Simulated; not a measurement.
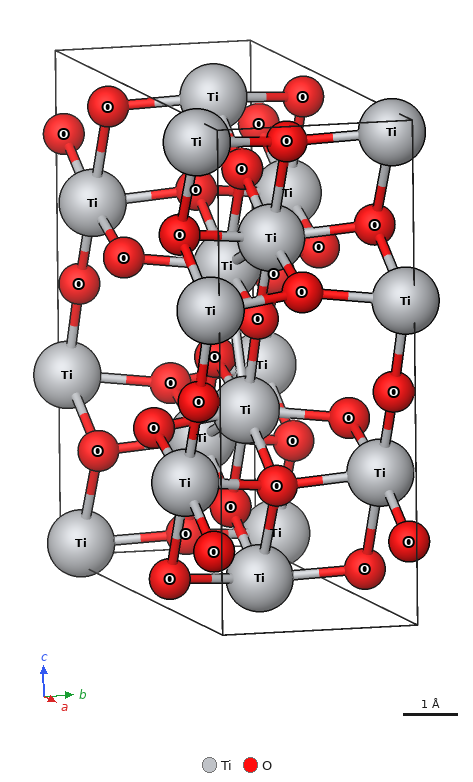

Fig. 1: The structure as given in the input (ball-and-stick view of the cell 2 times as large as that of the calculation, set on its symmetry axes, seen slightly off an axis). An atom can appear more than once, as a periodic image. Near neighbours in the periodic cell (some may lie outside the picture): Ti has 6 O at 1.94 to 2.19 Å and 2 Ti at 2.77 to 2.81 Å; Ti has 6 O at 1.83 to 2.18 Å and 1 Ti at 2.60 to 2.81 Å; O has 4 Ti at 1.95 to 2.19 Å; O has 3 Ti at 1.83 to 2.02 Å.

# Single-point calculation of Ti3O5 (part 1 of 2)

Ti3O5 (16 atoms in the cell), computed with DFT PBEsol, scalar-relativistic, plane waves, PAW, spin-polarised.

The structure derives from an entry of the Crystallography Open Database. Figures and captions count atoms from 1; the log counts them from 0 in places.

**Input file**
```yaml
crystal:
  lattice:
    - [4.876, -1.901, 0.0]
    - [4.876, 1.901, 0.0]
    - [-0.3163452429, 0.0, 9.4366990885]
  atoms:
    - { symbol: Ti, position: [0.0538, 0.0538, 0.3659], spin: 1.0 }
    - { symbol: Ti, position: [0.9462, 0.9462, 0.6341], spin: 1.0 }
    - { symbol: Ti, position: [0.7786, 0.7786, 0.2669], spin: 1.0 }
    - { symbol: Ti, position: [0.2214, 0.2214, 0.7331], spin: 1.0 }
    - { symbol: Ti, position: [0.128, 0.128, 0.044], spin: 1.0 }
    - { symbol: Ti, position: [0.872, 0.872, 0.956], spin: 1.0 }
    - { symbol: O, position: [0.953, 0.953, 0.158] }
    - { symbol: O, position: [0.047, 0.047, 0.842] }
    - { symbol: O, position: [0.866, 0.866, 0.441] }
    - { symbol: O, position: [0.134, 0.134, 0.559] }
    - { symbol: O, position: [0.241, 0.241, 0.245] }
    - { symbol: O, position: [0.759, 0.759, 0.755] }
    - { symbol: O, position: [0.588, 0.588, 0.345] }
    - { symbol: O, position: [0.412, 0.412, 0.655] }
    - { symbol: O, position: [0.676, 0.676, 0.06] }
    - { symbol: O, position: [0.324, 0.324, 0.94] }
basis:
  ecutwfc: 420
kpoints:
  mp_grid: { grid: [6, 6, 2] }
hamiltonian:
  xc: pbesol
scf:
  occupations: { method: gaussian, width: 0.1 }
  lower_state_search: "off"
output:
  forces: true
  stress: true
  eigenvalues: true
  populations: true
magnetization:
  spin_polarized: true
```

Machine: 4 threads of Intel Xeon (Granite Rapids), 32 GiB of memory available, shared host.

Run as:
```bash
dft run input.yaml --threads 4 --pin off --max-ram 10240MiB --backend cpu --events-out ev --progress --plain --runs-dir out
```

**The program's output**
```
Engine: dft, x86_64-unknown-linux-gnu
Pseudopotentials: kind: paw
Pseudopotential: Ti, paw, valence charge 12, recommended cutoff 420 eV (normal), Ti.paw
Pseudopotential: O, paw, valence charge 6, recommended cutoff 420 eV (normal), O.paw
Functional definition: PBEsol
  exchange = pbesol_x
  correlation = pbesol_c
Crystal: 16 atoms, lattice volume = 174.943 Å³
Basis set: ecut = 420 eV, 3431 PW (Γ), exchange–correlation on 72×72×128 points (8 copies of the dense FFT grid, shifted against one another)
Bands: 85, of which v1, the nominal top of the filled ones, is band 66 counted from 1 (65 counted from 0)
Symmetry: 4 space group operations
Space group: C2/m (ITA 12), of the structure as read, at distance tolerance 5.6e-5 Å
Magnetic group: BNS 12.58 (UNI 65), of the structure as read, at distance tolerance 5.6e-5 Å
k-points: 26 of 72
Non-local potential: Ti, projectors of the file, l = 0: 3, l = 1: 2, l = 2: 3, l = 3: 1
Non-local potential: O, projectors of the file, l = 0: 2, l = 1: 2, l = 2: 1
PAW form: soft (Blöchl's): semilocal exchange-correlation on the pseudo side does not see the compensation charge
PAW frozen core: Ti, regenerated for the run's functional, and the local potential with it (the file was generated under x = pbe(κ = 0.804, μ = 0.2195149727645171), c = pbe(β = 0.06672455060314922))
PAW frozen core: O, regenerated for the run's functional, and the local potential with it (the file was generated under x = pbe(κ = 0.804, μ = 0.2195149727645171), c = pbe(β = 0.06672455060314922))
PAW one-centre angular grid: Ti, 590 points (default); XC on 64 Gauss nodes
PAW one-centre angular grid: O, 110 points (default); XC on 64 Gauss nodes
Initial density: superposition of atomic densities (chi_scale 0.1, normalization cell, long waves kept (reshape's long-wave potential 0.39 eV rms))
Starting moments: Σ|m| = 6 μB on 6 of 16 sites
Initial wavefunctions: pseudopotential atomic-orbital guess
Functional: x = pbesol(κ = 0.804, μ = 0.12345679012345678), c = pbesol(β = 0.046)
SCF iter   1: F=—  HF=-20476.549488 eV  |F-HF|=—  |Δ(HF+E_count)|=         —  Δρ=5.79e-2 (↑4.71e-2 ↓5.79e-2)  dr2=2.64e1  dr2_m=2.04e0  M=1.996 μB ∫|m|=2.807 μB  β_m=0.30  ethr=3.10e-3  ⟨swp⟩=5.1  Hψ=16678  notcnv=0
preconditioner: auto → Kerker (q_TF=auto, 2.603 Å⁻¹)  [metal: Δε(μ)=0.006 eV  Ē_g=9.571 eV  σ=0.100 eV  W_gap=0.03  n_scr=46 (ndim 8)  ℏωp=25.7 eV  f_vac=0.000  D(μ)=4.24/eV (n_scr^D=28)]
spin=Collinear: Kerker preconditioning applied to the charge; magnetization (m = ρ↑ − ρ↓) channel mixes plain (no charge-response kernel on spin).
SCF iter   2: F=—  HF=-20475.376394 eV  |F-HF|=—  |Δ(HF+E_count)|=    1.17e0  Δρ=4.12e-2 (↑3.16e-2 ↓4.12e-2)  dr2=4.43e0  dr2_m=1.41e0  M=1.293 μB ∫|m|=2.036 μB  β_m=0.30  ethr=3.10e-3  ⟨swp⟩=2.1  Hψ=6800  notcnv=0  defer=558
SCF iter   3: F=—  HF=-20475.237729 eV  |F-HF|=—  |Δ(HF+E_count)|=   1.39e-1  Δρ=2.86e-2 (↑2.36e-2 ↓2.86e-2)  dr2=3.24e0  dr2_m=7.54e-1  M=1.293 μB ∫|m|=1.877 μB  β_m=0.30  ethr=3.10e-3  ⟨swp⟩=2.0  Hψ=5439  notcnv=0  defer=599
SCF iter   4: F=—  HF=-20474.893076 eV  |F-HF|=—  |Δ(HF+E_count)|=   3.45e-1  Δρ=1.98e-2 (↑1.98e-2 ↓1.77e-2)  dr2=5.85e-1  dr2_m=4.96e-1  M=1.036 μB ∫|m|=1.539 μB  β_m=0.30  ethr=2.45e-3  ⟨swp⟩=3.1  Hψ=6275  notcnv=0  defer=599
SCF iter   5: F=—  HF=-20474.840770 eV  |F-HF|=—  |Δ(HF+E_count)|=   5.23e-2  Δρ=1.55e-2 (↑1.55e-2 ↓1.30e-2)  dr2=2.30e-1  dr2_m=2.86e-1  M=0.953 μB ∫|m|=1.376 μB  β_m=0.30  ethr=4.43e-4  ⟨swp⟩=2.3  Hψ=6588  notcnv=0  defer=564
SCF iter   6: F=—  HF=-20474.884464 eV  |F-HF|=—  |Δ(HF+E_count)|=   4.37e-2  Δρ=1.10e-2 (↑1.10e-2 ↓1.02e-2)  dr2=9.31e-2  dr2_m=1.67e-1  M=0.885 μB ∫|m|=1.244 μB  β_m=0.30  ethr=1.74e-4  ⟨swp⟩=3.0  Hψ=6876  notcnv=0  defer=564
SCF iter   7: F=—  HF=-20474.921154 eV  |F-HF|=—  |Δ(HF+E_count)|=   3.67e-2  Δρ=8.13e-3 (↑7.82e-3 ↓8.13e-3)  dr2=4.35e-2  dr2_m=9.70e-2  M=0.834 μB ∫|m|=1.138 μB  β_m=0.30  ethr=7.05e-5  ⟨swp⟩=1.7  Hψ=3910  notcnv=0  defer=564
SCF iter   8: F=—  HF=-20474.939453 eV  |F-HF|=—  |Δ(HF+E_count)|=   1.83e-2  Δρ=6.34e-3 (↑6.01e-3 ↓6.34e-3)  dr2=1.26e-2  dr2_m=5.89e-2  M=0.781 μB ∫|m|=1.041 μB  β_m=0.30  ethr=3.30e-5  ⟨swp⟩=1.9  Hψ=4713  notcnv=0  defer=564
Mixer restart at iter 8: flushing history
spin-set hold released at iteration 8 (site moments contracting): the magnetisation degrees of freedom join the quasi-Newton model from the next iteration; the mixer history was flushed
SCF iter   9: F=—  HF=-20474.949273 eV  |F-HF|=—  |Δ(HF+E_count)|=   9.82e-3  Δρ=4.97e-3 (↑4.74e-3 ↓4.97e-3)  dr2=7.40e-3  dr2_m=3.67e-2  M=0.733 μB ∫|m|=0.958 μB  β_m=0.63  ethr=9.53e-6  ⟨swp⟩=1.4  Hψ=3877  notcnv=0  defer=564
SCF iter  10: F=—  HF=-20474.969556 eV  |F-HF|=—  |Δ(HF+E_count)|=   2.03e-2  Δρ=1.82e-3 (↑1.82e-3 ↓1.48e-3)  dr2=3.02e-2  dr2_m=1.67e-3  M=0.521 μB ∫|m|=0.617 μB  β_m=0.55  ethr=5.60e-6  ⟨swp⟩=2.0  Hψ=7558  notcnv=0  defer=564
SCF iter  11: F=—  HF=-20474.968897 eV  |F-HF|=—  |Δ(HF+E_count)|=   6.59e-4  Δρ=8.69e-4 (↑8.69e-4 ↓7.54e-4)  dr2=1.06e-3  dr2_m=9.37e-4  M=0.467 μB ∫|m|=0.549 μB  β_m=0.78  ethr=5.60e-6  ⟨swp⟩=2.0  Hψ=5420  notcnv=0  defer=560
SCF iter  12: F=—  HF=-20474.970815 eV  |F-HF|=—  |Δ(HF+E_count)|=   1.92e-3  Δρ=6.10e-4 (↑4.56e-4 ↓6.10e-4)  dr2=1.90e-3  dr2_m=2.64e-4  M=0.360 μB ∫|m|=0.411 μB  β_m=0.83  ethr=8.02e-7  ⟨swp⟩=2.0  Hψ=7598  notcnv=0  defer=557
SCF iter  13: F=—  HF=-20474.971361 eV  |F-HF|=—  |Δ(HF+E_count)|=   5.46e-4  Δρ=4.82e-4 (↑4.82e-4 ↓3.54e-4)  dr2=7.61e-4  dr2_m=1.72e-4  M=0.290 μB ∫|m|=0.328 μB  β_m=0.91  ethr=8.02e-7  ⟨swp⟩=2.0  Hψ=6940  notcnv=0  defer=557
SCF iter  14: F=—  HF=-20474.971726 eV  |F-HF|=—  |Δ(HF+E_count)|=   3.65e-4  Δρ=3.72e-4 (↑3.25e-4 ↓3.72e-4)  dr2=4.14e-4  dr2_m=1.05e-4  M=0.235 μB ∫|m|=0.264 μB  β_m=0.93  ethr=5.76e-7  ⟨swp⟩=2.4  Hψ=6862  notcnv=0  defer=557
SCF iter  15: F=—  HF=-20474.971861 eV  |F-HF|=—  |Δ(HF+E_count)|=   1.35e-4  Δρ=2.58e-4 (↑2.58e-4 ↓2.17e-4)  dr2=7.25e-5  dr2_m=7.73e-5  M=0.194 μB ∫|m|=0.218 μB  β_m=0.96  ethr=3.13e-7  ⟨swp⟩=2.0  Hψ=6047  notcnv=0  defer=557
SCF iter  16: F=—  HF=-20474.972280 eV  |F-HF|=—  |Δ(HF+E_count)|=   4.19e-4  Δρ=3.18e-4 (↑3.18e-4 ↓1.53e-4)  dr2=5.32e-4  dr2_m=3.72e-5  M=0.142 μB ∫|m|=0.160 μB  β_m=0.96  ethr=5.49e-8  ⟨swp⟩=2.2  Hψ=7900  notcnv=0  defer=557
SCF iter  17: F=—  HF=-20474.972356 eV  |F-HF|=—  |Δ(HF+E_count)|=   7.59e-5  Δρ=2.14e-4 (↑2.14e-4 ↓1.03e-4)  dr2=3.69e-4  dr2_m=1.79e-5  M=0.103 μB ∫|m|=0.116 μB  β_m=0.77  ethr=5.49e-8  ⟨swp⟩=2.0  Hψ=7342  notcnv=0  defer=557
SCF iter  18: F=—  HF=-20474.972403 eV  |F-HF|=—  |Δ(HF+E_count)|=   4.75e-5  Δρ=6.46e-5 (↑6.46e-5 ↓6.35e-5)  dr2=1.61e-5  dr2_m=5.42e-6  M=0.061 μB ∫|m|=0.068 μB  β_m=0.83  ethr=5.49e-8  ⟨swp⟩=2.0  Hψ=7414  notcnv=0  defer=557
SCF iter  19: F=—  HF=-20474.972426 eV  |F-HF|=—  |Δ(HF+E_count)|=   2.30e-5  Δρ=3.64e-5 (↑3.64e-5 ↓3.64e-5)  dr2=1.30e-5  dr2_m=1.43e-6  M=0.030 μB ∫|m|=0.034 μB  β_m=0.92  ethr=1.22e-8  ⟨swp⟩=2.3  Hψ=7452  notcnv=0  defer=557
SCF iter  20: F=—  HF=-20474.972434 eV  |F-HF|=—  |Δ(HF+E_count)|=   7.94e-6  Δρ=3.04e-5 (↑3.04e-5 ↓2.85e-5)  dr2=1.07e-5  dr2_m=1.78e-7  M=0.009 μB ∫|m|=0.010 μB  β_m=0.76  ethr=9.82e-9  ⟨swp⟩=2.0  Hψ=7409  notcnv=0  defer=557
SCF iter  21: F=—  HF=-20474.972434 eV  |F-HF|=—  |Δ(HF+E_count)|=   4.11e-7  Δρ=1.73e-5 (↑1.13e-5 ↓1.73e-5)  dr2=1.32e-6  dr2_m=1.69e-7  M=0.004 μB ∫|m|=0.005 μB  β_m=0.88  ethr=8.09e-9  ⟨swp⟩=2.0  Hψ=5424  notcnv=0  defer=557
SCF iter  22: F=—  HF=-20474.972434 eV  |F-HF|=—  |Δ(HF+E_count)|=   1.72e-7  Δρ=8.14e-6 (↑8.14e-6 ↓6.72e-6)  dr2=1.88e-7  dr2_m=5.68e-8  M=0.003 μB ∫|m|=0.004 μB  β_m=0.94  ethr=1.00e-9  ⟨swp⟩=2.1  Hψ=5419  notcnv=0  defer=557
SCF iter  23: F=—  HF=-20474.972434 eV  |F-HF|=—  |Δ(HF+E_count)|=   1.42e-7  Δρ=7.03e-6 (↑3.90e-6 ↓7.03e-6)  dr2=2.76e-7  dr2_m=1.25e-8  M=0.002 μB ∫|m|=0.002 μB  β_m=0.86  ethr=7.58e-11  ⟨swp⟩=11.5  Hψ=18684  notcnv=0
SCF iter  24: F=—  HF=-20474.972434 eV  |F-HF|=—  |Δ(HF+E_count)|=   1.57e-8  Δρ=5.06e-6 (↑5.06e-6 ↓3.58e-6)  dr2=1.91e-7  dr2_m=4.83e-9  M=0.001 μB ∫|m|=0.001 μB  β_m=0.71  ethr=1.43e-10  ⟨swp⟩=2.0  Hψ=6169  notcnv=0
iter 25 did not close the SCF: its close was put off for a magnetic moment that had not settled (scf_convergence_deferred on its scf_iter line)
SCF iter  25: F=-20474.972434 eV  HF=-20474.972434 eV  |F-HF|=3.85e-8  |Δ(HF+E_count)|=   4.38e-9  Δρ=1.51e-6 (↑1.51e-6 ↓1.03e-6)  dr2=4.22e-8  dr2_m=8.24e-10  M=0.000 μB ∫|m|=0.000 μB  β_m=0.73  ethr=7.58e-11  ⟨swp⟩=2.2  Hψ=13220  notcnv=0
SCF iter  26: F=-20474.972434 eV  HF=-20474.972434 eV  |F-HF|=4.26e-10  |Δ(HF+E_count)|=  8.44e-10  Δρ=5.02e-7 (↑3.63e-7 ↓5.02e-7)  dr2=9.90e-10  dr2_m=1.26e-10  M=0.000 μB ∫|m|=0.000 μB  ethr=3.20e-11  ⟨swp⟩=2.0  Hψ=9888  notcnv=0
WARN: the starting moments were not kept: the SCF closed with an absolute magnetisation of 6.0e-5 μB, where they sum to 6 μB in size (6 sites). That is at most 0.1 of that sum. Measured as dr2_m measures the in/out step, that magnetisation stands 3.0e-10 eV from none, at or under the dr2_threshold of 1.0e-7 eV: it is no larger than a step whose dr2_m would equal this threshold. The system may hold no moment; this SCF shows only that its start led to no more than that. To try another start: raise the starting moments (crystal.atoms[].spin, magnetization.per_species, magnetization.initial_magnetization, or on a non-collinear deck that types none of these the spinor_matrix: blocks that start its atoms; where the total moment is fixed, keep their sum and leave initial_magnetization as it is; typed ones take the place of any that the run laid by itself, positive ones on a crystal's lanthanoids without a Hubbard term where scf.initial_density.shell_occupations: [] is typed) or, if the notice of its spin-set hold's release reads "site moments contracting" or "site moments show no strong build", lengthen the hold (scf.mixing.spin_hold: { on: { confirm: 4 } }). Each may lead to a state that holds a moment. A second SCF, from the converged charge density, with the starting moments and any scf.initial_density.shell_occupations laid on it anew, would have followed, and was not run: the deck does not ask for one (magnetization.retry_lost_moments is false, the default). To let it run, set magnetization.retry_lost_moments: true and run the deck again, where that key's refused combinations let it; where memory then withholds it, that run's warning says so.
SCF 1 converged in 26 iterations: F = -20474.972434 eV  dr2 = 9.90e-10
  greatest PAW one-centre occupation: 0.999 electrons in one spin orbital (limit 2), on the Ti atom at site 3 (counted from 0), in its partial waves of l = 0
```

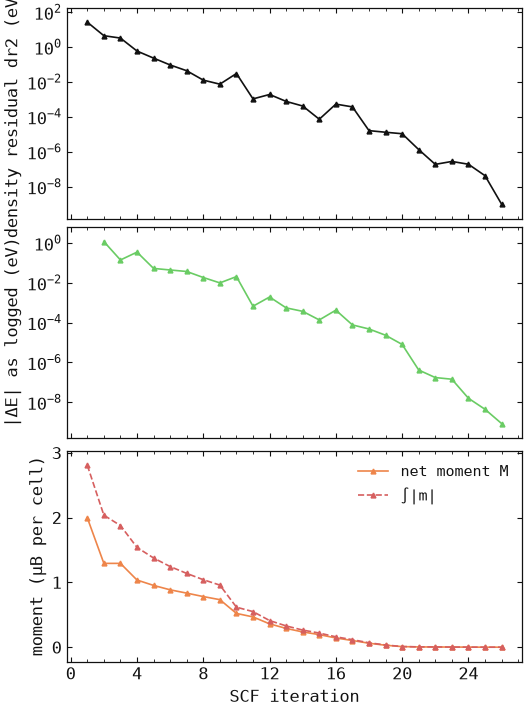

Fig. 2: Convergence of the self-consistent field: density residual dr2, size of the energy change and magnetic moment against the SCF iteration. The residual falls unevenly and jumps up by a factor of two or more 2 times on the way down. The net moment goes from 2.0 to 0.0 μB per cell, and ∫|m| falls to zero.

```
SCF converged after 26 iterations
Magnetization: 0.0000 μB (66.0000 up, 66.0000 down)
Absolute magnetization: 0.0001 μB (∫|ρ↑−ρ↓|, with the PAW one-centre terms)
Spin contamination: 0.0000 ħ² per cell (⟨S²⟩ above its minimum at these occupations)
```
